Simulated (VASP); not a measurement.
# Density of states of BaWO₄

BaWO₄ in the tetragonal space group I4₁/a, a = 5.628 Å and c = 12.646 Å. A PBEsol calculation by VASP (7 × 7 × 7 k-points). The cell was relaxed with PBEsol. Zero is the top of the valence band.

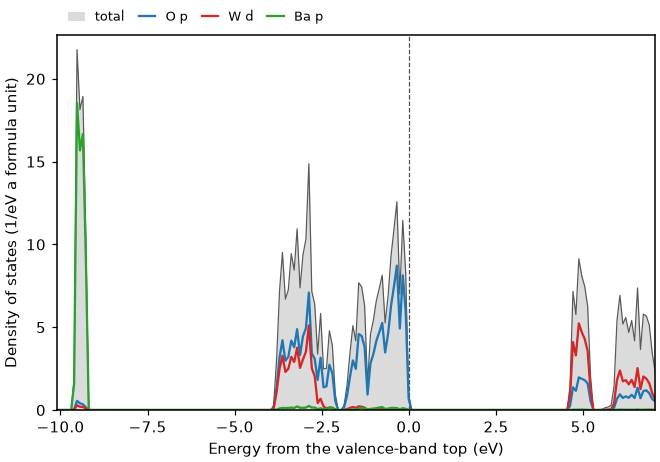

A gap of 4.57 eV parts the filled from the empty states on this mesh. The filled states reach without a break from zero down to about −1.9 eV and hold 12 electrons a formula unit; taken together they are mostly O p (about 65 %). Below them, between −3.9 and −2.1 eV, lie states for 12 electrons: a mix of O p (50 %) and W d (30 %). The next group, from −9.6 to −9.3 eV, holds 6 electrons: mostly Ba p (about 85 %). The run's other 10 electrons a formula unit lie deeper. In the first eV above the gap the states are mostly W d (about 55 %), then O p (20 %). Gaps from PBEsol tend to be too small. Shares are parts of the total, and like the curves by orbital they count only what lies inside spheres round the atoms. Spin–orbit coupling is left out.

The run (VASP, SCF and DOS, PBEsol, BaWO4, 12 atoms, k-mesh 7×7×7, cutoff 520 eV) took 60 s on 8 MPI ranks of Intel Xeon 6975P-C (Granite Rapids), shared host.
